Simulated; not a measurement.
Geometry relaxation, with input and output: KThTi$_{2}$O$_{6}$

KThTi$_{2}$O$_{6}$ (10 atoms in the cell), computed with DFT PBEsol, scalar-relativistic, plane waves, PAW, no spin polarisation.

The structure derives from a Materials Project entry. Figures and captions count atoms from 1; the log counts them from 0 in places.

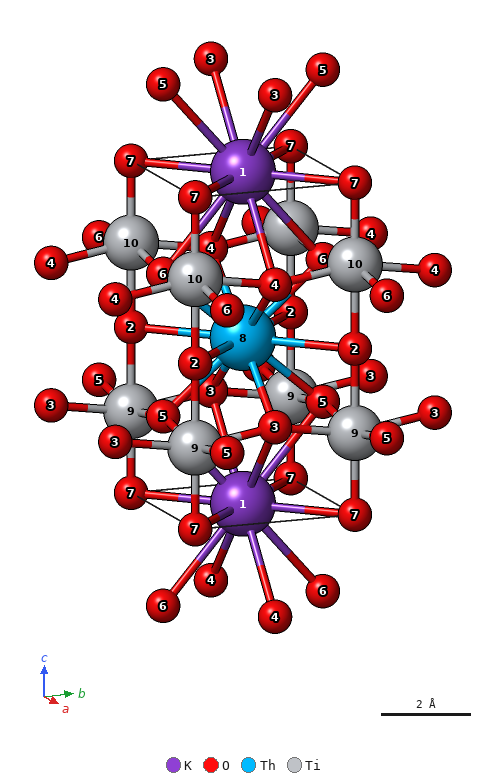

The input geometry (ball-and-stick view of the cell of the calculation, seen slightly off an axis; bonded neighbours outside the cell are drawn too; atoms are numbered from 1 in the order of the input).

### Input file
```yaml
crystal:
  lattice:
    - [3.9051338712, 0.0, 0.0]
    - [0.0, 3.9051338712, 0.0]
    - [0.0, 0.0, 7.7396586644]
  atoms:
    - { symbol: K, position: [0.5, 0.5, 0.0] }
    - { symbol: O, position: [0.0, 0.0, 0.5] }
    - { symbol: O, position: [0.0, 0.5, 0.2853957029] }
    - { symbol: O, position: [0.0, 0.5, 0.7146042971] }
    - { symbol: O, position: [0.5, 0.0, 0.2853957029] }
    - { symbol: O, position: [0.5, 0.0, 0.7146042971] }
    - { symbol: O, position: [0.0, 0.0, 0.0] }
    - { symbol: Th, position: [0.5, 0.5, 0.5] }
    - { symbol: Ti, position: [0.0, 0.0, 0.2461997922] }
    - { symbol: Ti, position: [0.0, 0.0, 0.7538002078] }
basis:
  ecutwfc: 420
  ecutrho_ratio: 4
kpoints:
  mp_grid: { grid: [6, 6, 4] }
hamiltonian:
  xc: pbesol
scf:
  occupations: { method: gaussian, width: 0.05 }
output:
  forces: true
  stress: true
  eigenvalues: true
relax:
  f_tol: 0.01
  max_steps: 40
  cell: { stress_tol: 0.1, fix: [volume] }
```

Run on 8 threads of Intel Xeon (Granite Rapids), 64 GiB of memory available, shared host.

Run as:
```bash
dft run input.yaml --threads 8 --pin off --max-ram 12288MiB --backend cpu --events-out ev --progress --plain --runs-dir out
```

### What the program printed
```
Engine: dft, x86_64-unknown-linux-gnu
Pseudopotentials: kind: paw
Pseudopotential: K, paw, valence charge 9, recommended cutoff 420 eV (normal), K.paw
Pseudopotential: O, paw, valence charge 6, recommended cutoff 420 eV (normal), O.paw
Pseudopotential: Th, paw, valence charge 12, recommended cutoff 420 eV (normal), Th.paw
Pseudopotential: Ti, paw, valence charge 12, recommended cutoff 420 eV (normal), Ti.paw
Functional definition: PBEsol
  exchange = pbesol_x
  correlation = pbesol_c
Crystal: 10 atoms, lattice volume = 118.030 Å³
Basis set: ecut = 420 eV, 2353 PW (Γ), exchange–correlation on 54×54×108 points (8 copies of the dense FFT grid, shifted against one another)
Bands: 51, of which v1, the nominal top of the filled ones, is band 41 counted from 1 (40 counted from 0)
Symmetry: 16 space group operations
Space group: P4/mmm (ITA 123), of the structure as read, at distance tolerance 4.9e-5 Å
k-points: 30 of 144
Non-local potential: K, projectors of the file, l = 0: 3, l = 1: 2, l = 2: 2
Non-local potential: O, projectors of the file, l = 0: 2, l = 1: 2, l = 2: 1
Non-local potential: Th, projectors of the file, l = 0: 3, l = 1: 2, l = 2: 2, l = 3: 3
Non-local potential: Ti, projectors of the file, l = 0: 3, l = 1: 2, l = 2: 3, l = 3: 1
PAW form: soft (Blöchl's): semilocal exchange-correlation on the pseudo side does not see the compensation charge
PAW frozen core: K, regenerated for the run's functional, and the local potential with it (the file was generated under x = pbe(κ = 0.804, μ = 0.2195149727645171), c = pbe(β = 0.06672455060314922))
PAW frozen core: O, regenerated for the run's functional, and the local potential with it (the file was generated under x = pbe(κ = 0.804, μ = 0.2195149727645171), c = pbe(β = 0.06672455060314922))
PAW frozen core: Th, regenerated for the run's functional, and the local potential with it (the file was generated under x = pbe(κ = 0.804, μ = 0.2195149727645171), c = pbe(β = 0.06672455060314922))
PAW frozen core: Ti, regenerated for the run's functional, and the local potential with it (the file was generated under x = pbe(κ = 0.804, μ = 0.2195149727645171), c = pbe(β = 0.06672455060314922))
PAW one-centre angular grid: K, 110 points (default); XC on 64 Gauss nodes
PAW one-centre angular grid: O, 110 points (default); XC on 64 Gauss nodes
PAW one-centre angular grid: Th, 590 points (default); XC on 64 Gauss nodes
PAW one-centre angular grid: Ti, 590 points (default); XC on 64 Gauss nodes
Initial density: superposition of atomic densities (neutral atoms: chi_scale 0, normalization atom), corrected by the library's trained network
Initial wavefunctions: pseudopotential atomic-orbital guess
Functional: x = pbesol(κ = 0.804, μ = 0.12345679012345678), c = pbesol(β = 0.046)
SCF iter   1: F=—  HF=-22901.225244 eV  |F-HF|=—  |Δ(HF+E_count)|=         —  Δρ=2.21e-2  dr2=5.05e-1  ethr=1.77e-3  ⟨swp⟩=5.2  Hψ=5890  notcnv=0
preconditioner: auto → Kerker (q_TF=auto, 2.562 Å⁻¹)  [metal: Δε(μ)=0.031 eV  Ē_g=11.466 eV  σ=0.050 eV  W_gap=0.31  n_scr=38 (ndim 8)  ℏωp=26.7 eV  f_vac=0.007  D(μ)=5.80/eV (n_scr^D=54)]
SCF iter   2: F=—  HF=-22901.123492 eV  |F-HF|=—  |Δ(HF+E_count)|=   1.02e-1  Δρ=6.24e-3  dr2=5.52e-2  ethr=6.23e-4  ⟨swp⟩=2.0  Hψ=2477  notcnv=0  defer=64
SCF iter   3: F=—  HF=-22901.114030 eV  |F-HF|=—  |Δ(HF+E_count)|=   9.46e-3  Δρ=2.04e-3  dr2=7.67e-3  ethr=6.82e-5  ⟨swp⟩=2.0  Hψ=2094  notcnv=0  defer=126
SCF iter   4: F=—  HF=-22901.112469 eV  |F-HF|=—  |Δ(HF+E_count)|=   1.56e-3  Δρ=4.57e-4  dr2=1.06e-3  ethr=9.47e-6  ⟨swp⟩=2.0  Hψ=2029  notcnv=0  defer=126
SCF iter   5: F=—  HF=-22901.112289 eV  |F-HF|=—  |Δ(HF+E_count)|=   1.80e-4  Δρ=2.34e-4  dr2=3.57e-4  ethr=1.31e-6  ⟨swp⟩=2.1  Hψ=1748  notcnv=0  defer=126
SCF iter   6: F=—  HF=-22901.112201 eV  |F-HF|=—  |Δ(HF+E_count)|=   8.80e-5  Δρ=1.11e-4  dr2=7.53e-5  ethr=4.41e-7  ⟨swp⟩=2.0  Hψ=1936  notcnv=0  defer=126
SCF iter   7: F=—  HF=-22901.112089 eV  |F-HF|=—  |Δ(HF+E_count)|=   1.12e-4  Δρ=5.14e-5  dr2=7.11e-6  ethr=9.29e-8  ⟨swp⟩=2.0  Hψ=2016  notcnv=0  defer=131
SCF iter   8: F=—  HF=-22901.112088 eV  |F-HF|=—  |Δ(HF+E_count)|=   7.23e-7  Δρ=2.24e-5  dr2=1.25e-6  ethr=8.78e-9  ⟨swp⟩=2.0  Hψ=2175  notcnv=0  defer=131
SCF iter   9: F=—  HF=-22901.112088 eV  |F-HF|=—  |Δ(HF+E_count)|=   2.09e-7  Δρ=1.01e-5  dr2=2.19e-7  ethr=1.54e-9  ⟨swp⟩=2.0  Hψ=2052  notcnv=0  defer=131
SCF iter  10: F=-22901.112088 eV  HF=-22901.112088 eV  |F-HF|=2.24e-8  |Δ(HF+E_count)|=   3.57e-8  Δρ=6.20e-6  dr2=4.00e-8  ethr=1.23e-10  ⟨swp⟩=11.4  Hψ=6342  notcnv=0
SCF 1 converged in 10 iterations: F = -22901.112088 eV  dr2 = 4.00e-8
  greatest PAW one-centre occupation: 0.999 electrons in one spin orbital (limit 2), on the Ti atom at site 9 (counted from 0), in its partial waves of l = 0
relax step   1: F+E_penalty+E_count = -22901.11208819 eV  Δ(F+E_penalty+E_count) = +0.000e0 eV  max|allowed force component| = 2.783e-3 eV/Å  Δτ_max = 0.0000 Å  P = +0.053 GPa  Ω = 118.030 Å³  fix = [volume]  reactions: volume +0.053 GPa  (10 SCF iters, dr2 threshold 1.00e-7 eV, accepted)
Initial density: handed on by an earlier stage of this run
Initial wavefunctions: pseudopotential atomic-orbital guess (no wavefunctions were taken with the density)
iter 1 solved again at ethr=2.39e-8 eV; its pass at ethr=3.10e-3 eV (dr2=1.93e-5 eV) is discarded
SCF iter   1: F=—  HF=-22901.112188 eV  |F-HF|=—  |Δ(HF+E_count)|=         —  Δρ=1.03e-5  dr2=4.98e-8  ethr=2.39e-8  ⟨swp⟩=4.3  Hψ=10815  notcnv=0
preconditioner: auto → Kerker (q_TF=auto, 2.562 Å⁻¹)  [metal: Δε(μ)=0.021 eV  Ē_g=11.642 eV  σ=0.050 eV  W_gap=0.23  n_scr=38 (ndim 8)  ℏωp=26.7 eV  f_vac=0.007  D(μ)=7.02/eV (n_scr^D=60)]
SCF iter   2: F=—  HF=-22901.112088 eV  |F-HF|=—  |Δ(HF+E_count)|=   9.96e-5  Δρ=6.14e-6  dr2=2.90e-8  ethr=6.14e-11  ⟨swp⟩=3.2  Hψ=3519  notcnv=0
SCF iter   3: F=—  HF=-22901.112088 eV  |F-HF|=—  |Δ(HF+E_count)|=   1.86e-9  Δρ=3.30e-6  dr2=9.77e-9  ethr=3.58e-11  ⟨swp⟩=2.0  Hψ=2066  notcnv=0
SCF iter   4: F=—  HF=-22901.112088 eV  |F-HF|=—  |Δ(HF+E_count)|=   1.08e-9  Δρ=1.02e-6  dr2=2.25e-9  ethr=1.21e-11  ⟨swp⟩=2.3  Hψ=2161  notcnv=0
SCF iter   5: F=—  HF=-22901.112088 eV  |F-HF|=—  |Δ(HF+E_count)|=  1.06e-10  Δρ=1.26e-6  dr2=7.52e-10  ethr=2.77e-12  ⟨swp⟩=2.0  Hψ=2472  notcnv=0
SCF iter   6: F=-22901.112088 eV  HF=-22901.112088 eV  |F-HF|=7.28e-11  |Δ(HF+E_count)|=  4.73e-11  Δρ=7.73e-7  dr2=2.67e-10  ethr=1.00e-12  ⟨swp⟩=5.6  Hψ=4986  notcnv=0
SCF 2 converged in 6 iterations: F = -22901.112088 eV  dr2 = 2.67e-10
relax step   2: F+E_penalty+E_count = -22901.11208821 eV  Δ(F+E_penalty+E_count) = -1.849e-8 eV  max|allowed force component| = 2.738e-3 eV/Å  Δτ_max = 0.0000 Å  P = +0.053 GPa  Ω = 118.030 Å³  fix = [volume]  reactions: volume +0.053 GPa  stress off target by 8.66e-3 GPa on what of the cell is left free  SCF on the basis re-selected at this cell (its energy is not comparable with the rows above)  (6 SCF iters)
```

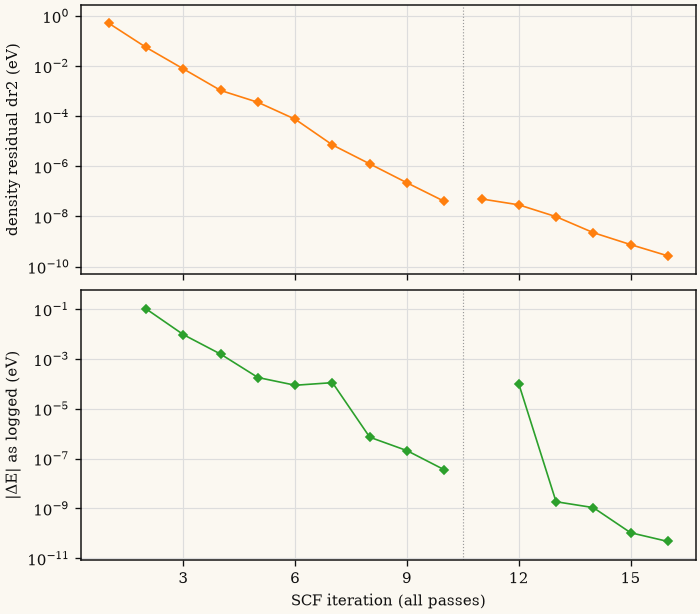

Convergence of the self-consistent field: density residual dr2 and size of the energy change against the SCF iteration. The dotted lines part the SCF passes of the relaxation: geometry steps, rejected trials and re-solves on a re-selected basis. The passes take 10 and 6 iterations.

```
basis re-selected at this cell: Δ(F+E_penalty+E_count) = -1.849e-8 eV, ΔP = +0.000 GPa vs the last step (what re-selecting the basis moved, of the pressure what is left beyond the Pulay correction that the steps carried, after the strain that the cell walked since its last selection, with what the two solves' SCF thresholds leave and, on support functions, any second-order correction that the steps lacked; it is no measure of the basis error at this ecutwfc). This SCF's stress stands 8.66e-3 GPa from its target on what of the cell is left free (relax.cell.stress_tol is 1.00e-1 GPa) and its largest allowed force component is 2.74e-3 eV/Å (relax.f_tol is 1.00e-2 eV/Å): within both
SCF converged after 6 iterations
Free energy (F): -22901.112088 eV
Harris-Foulkes:  -22901.112088 eV  (|F-HF|=7.28e-11)
Internal energy: -22901.103308 eV  (E = F + TS)
E sigma→0 (E₀):  -22901.107698 eV
Entropy (-TS):   -0.008780 eV (-0.878 meV/atom)
Fermi energy:    13.897433 eV
--- Per-component energies (eV) ---
  E_band       = -300.078426
  E_kinetic    = 2084.658157
  E_local      = -4515.514776  (includes V_loc(G=0)·N_el)
  E_nonlocal   = 473.591683
  E_hartree    = 1719.961630
  E_xc         = -1157.886940
  E_vxc        = -1156.003135  (∫ρ·V_xc dr)
  E_paw        = -15591.297262  (= ΣΔE_a)
  E_vpaw       = -626.748643  (= ΣTr[D̂ρ^β])
  E_aug_tail   = 0.015120  (compensation charges beyond the density's cutoff)
  E_ewald      = -5915.366629
  E_core_change = 0.735710  (= ΣΔE_core)
  E_smearing   = -0.008780  (= −TS)
  E_closure    = 0.000000  (closes the sum)
  Σ components = -22901.112088   (vs F -22901.112088, Δ=0.00e0)
--- Forces (eV/Å), atoms counted from 1 ---
  atom   1  K      0.00000000     0.00000000     0.00000000
  atom   2  O      0.00000000    -0.00000000     0.00000000
  atom   3  O      0.00000000     0.00000000     0.00116779
  atom   4  O      0.00000000     0.00000000    -0.00116779
  atom   5  O      0.00000000     0.00000000     0.00116779
  atom   6  O      0.00000000     0.00000000    -0.00116779
  atom   7  O     -0.00000000    -0.00000000     0.00000000
  atom   8  Th     0.00000000    -0.00000000     0.00000000
  atom   9  Ti     0.00000000     0.00000000    -0.00273767
  atom  10  Ti     0.00000000     0.00000000     0.00273767
  max |Σ_I F_I| component: 4.34e-19 eV/Å
--- Stress (GPa, compression-positive) ---
        0.048410       0.000000       0.000000
        0.000000       0.048410       0.000000
        0.000000       0.000000       0.061403
  P = ⅓ Tr σ = 0.0527 GPa (0.527 kbar)
--- Band table (eV; the first three rows and the last of 30) ---
  k-point 0: bands = ["-44.4191", "-44.4173", "-26.6416", "-21.0491", "-20.9607", "-20.7919", "-20.7919", "-20.7875", "-20.7875", "-16.7765", "-7.5549", "-6.8238", "-5.7779", "-5.6739", "-5.4376", "-4.9771", "-4.4601", "-4.4601", "-3.0783", "-0.4233", "-0.3289", "-0.3289", "6.5063", "7.0867", "7.0867", "7.3303", "7.3303", "7.7672", "7.8542", "8.1445", "8.7598", "8.7598", "8.9331", "9.3622", "9.3622", "9.6052", "9.6052", "10.4576", "10.6370", "10.6370", "13.1428", "13.2344", "13.8580", "13.8580", "15.0971", "15.5213", "15.5213", "15.6422", "15.7211", "15.9127", "15.9127"]
  k-point 1: bands = ["-44.4188", "-44.4176", "-26.6416", "-21.0368", "-20.9732", "-20.7912", "-20.7912", "-20.7882", "-20.7882", "-16.7766", "-7.5465", "-6.8037", "-5.7758", "-5.6760", "-5.4049", "-5.0664", "-4.4601", "-4.4601", "-3.0617", "-0.4281", "-0.3295", "-0.3295", "6.7104", "7.1071", "7.1071", "7.3345", "7.3345", "7.8044", "7.8982", "8.1000", "8.7781", "8.7781", "8.8780", "9.2559", "9.2559", "9.6389", "9.6389", "10.0587", "10.6234", "10.6234", "13.1563", "13.2213", "14.0654", "14.0654", "15.2211", "15.3456", "15.3456", "15.6086", "15.7133", "15.9114", "15.9114"]
  k-point 2: bands = ["-44.4183", "-44.4181", "-26.6416", "-21.0136", "-20.9969", "-20.7897", "-20.7897", "-20.7897", "-20.7897", "-16.7767", "-7.5380", "-6.7836", "-5.7736", "-5.6783", "-5.3230", "-5.2044", "-4.4600", "-4.4600", "-3.0453", "-0.4330", "-0.3300", "-0.3300", "7.0013", "7.1288", "7.1288", "7.3382", "7.3382", "7.6785", "7.8457", "8.3212", "8.8071", "8.8071", "8.8193", "9.1526", "9.1526", "9.5909", "9.6592", "9.6592", "10.6109", "10.6109", "13.1850", "13.1929", "14.3593", "14.3593", "15.0793", "15.0793", "15.3696", "15.5502", "15.7056", "15.9105", "15.9105"]
  k-point 29: bands = ["-44.4153", "-44.4150", "-26.5720", "-21.0041", "-20.9925", "-20.8669", "-20.8669", "-20.8658", "-20.8658", "-16.7355", "-6.8474", "-6.8474", "-5.7427", "-5.5388", "-5.5388", "-5.1995", "-4.7861", "-3.2855", "-3.2855", "-0.5593", "-0.5593", "-0.5124", "6.0451", "6.1291", "6.3897", "7.0845", "7.1156", "7.4550", "7.6625", "7.6625", "7.7759", "7.7759", "7.9607", "8.0384", "9.8742", "9.8742", "9.9595", "10.0187", "10.2152", "10.2152", "14.4469", "14.4469", "15.2705", "15.4333", "15.4333", "15.4892", "15.5072", "15.5072", "15.6933", "15.7940", "16.0907"]
--- Relaxed structure (1 steps of the walk, 1 accepted, 1 SCFs on fresh bases) ---
  F+E_penalty+E_count = -22901.11208821 eV   max|allowed force component| = 2.738e-3 eV/Å   (the final SCF, on the basis selected at the relaxed cell)
  cell:  # Å, volume = 118.0303 Å³
    - [3.9051338712, 0.0, 0.0]
    - [0.0, 3.9051338712, 0.0]
    - [0.0, 0.0, 7.7396586644]
  atoms:
    - { symbol: K, position: [0.5, 0.5, 0.0] }
    - { symbol: O, position: [0.0, 0.0, 0.4999999999999999] }
    - { symbol: O, position: [0.0, 0.5, 0.28539570289999994] }
    - { symbol: O, position: [0.0, 0.5, 0.7146042970999997] }
    - { symbol: O, position: [0.5, 0.0, 0.28539570289999994] }
    - { symbol: O, position: [0.5, 0.0, 0.7146042970999997] }
    - { symbol: O, position: [0.0, 0.0, 0.0] }
    - { symbol: Th, position: [0.5, 0.5, 0.4999999999999999] }
    - { symbol: Ti, position: [0.0, 0.0, 0.24619979219999996] }
    - { symbol: Ti, position: [0.0, 0.0, 0.7538002077999999] }
```

### Trajectory as extended XYZ (Å, eV, eV/Å), 2 frames, from step=1 to step=2
```
10
Lattice="3.9051 0.0000 0.0000 0.0000 3.9051 0.0000 0.0000 0.0000 7.7397" Properties=species:S:1:pos:R:3:forces:R:3 step=1 energy=-22901.11209 pressure_GPa=0.05
K     1.9526    1.9526    0.0000    0.0000   0.0000   0.0000
O     0.0000    0.0000    3.8698    0.0000   0.0000   0.0000
O     0.0000    1.9526    2.2089    0.0000   0.0000   0.0012
O     0.0000    1.9526    5.5308    0.0000   0.0000  -0.0012
O     1.9526    0.0000    2.2089    0.0000   0.0000   0.0012
O     1.9526    0.0000    5.5308    0.0000   0.0000  -0.0012
O     0.0000    0.0000    0.0000    0.0000   0.0000   0.0000
Th    1.9526    1.9526    3.8698    0.0000   0.0000   0.0000
Ti    0.0000    0.0000    1.9055    0.0000   0.0000  -0.0028
Ti    0.0000    0.0000    5.8342    0.0000   0.0000   0.0028
10
Lattice="3.9051 0.0000 0.0000 0.0000 3.9051 0.0000 0.0000 0.0000 7.7397" Properties=species:S:1:pos:R:3:forces:R:3 step=2 energy=-22901.11209 pressure_GPa=0.05
K     1.9526    1.9526    0.0000    0.0000   0.0000   0.0000
O     0.0000    0.0000    3.8698    0.0000   0.0000   0.0000
O     0.0000    1.9526    2.2089    0.0000   0.0000   0.0012
O     0.0000    1.9526    5.5308    0.0000   0.0000  -0.0012
O     1.9526    0.0000    2.2089    0.0000   0.0000   0.0012
O     1.9526    0.0000    5.5308    0.0000   0.0000  -0.0012
O     0.0000    0.0000    0.0000    0.0000   0.0000   0.0000
Th    1.9526    1.9526    3.8698    0.0000   0.0000   0.0000
Ti    0.0000    0.0000    1.9055    0.0000   0.0000  -0.0027
Ti    0.0000    0.0000    5.8342    0.0000   0.0000   0.0027
```

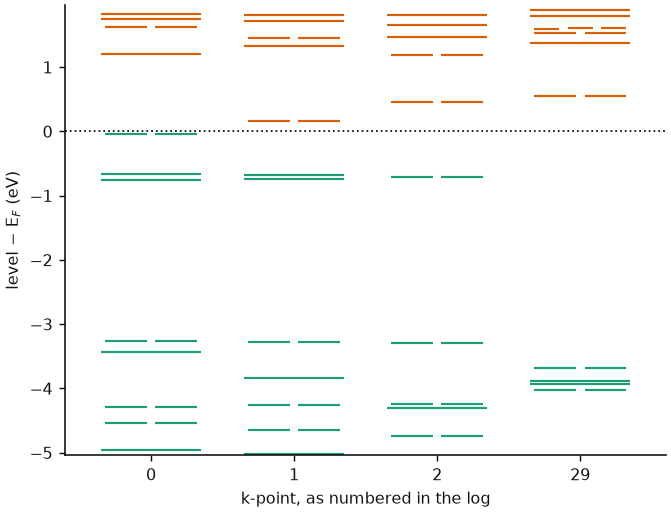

Kohn–Sham levels near the Fermi level (dotted) at the few k-points that the log prints; levels within 0.02 eV of each other stand side by side. The system is metallic on the full mesh.

### Key numbers

| quantity | value |
| --- | --- |
| outcome | converged |
| space group (tolerance 0.01 Å) | P4/mmm (123) |
| electrons treated | 81 |
| free energy | −22901.1121 eV |
| Fermi energy | 13.897 eV |
| gap on the k-point mesh | none (metallic) |
| pressure | 0.05 GPa |
| final volume | 118.03 Å³ |
| largest force (length of the vector) at the end | 0.003 eV/Å |
| final cell | a = 3.905 Å, b = 3.905 Å, c = 7.740 Å, α = 90.00°, β = 90.00°, γ = 90.00° |
| wall time | 4.9 s (CPU time 28 s) |
| peak memory | 0.92 GiB |

### Notes

Spin–orbit coupling is left out, which matters for Th. The cell holds an odd number of electrons but the run has no spin polarisation, so it comes out as a metal.
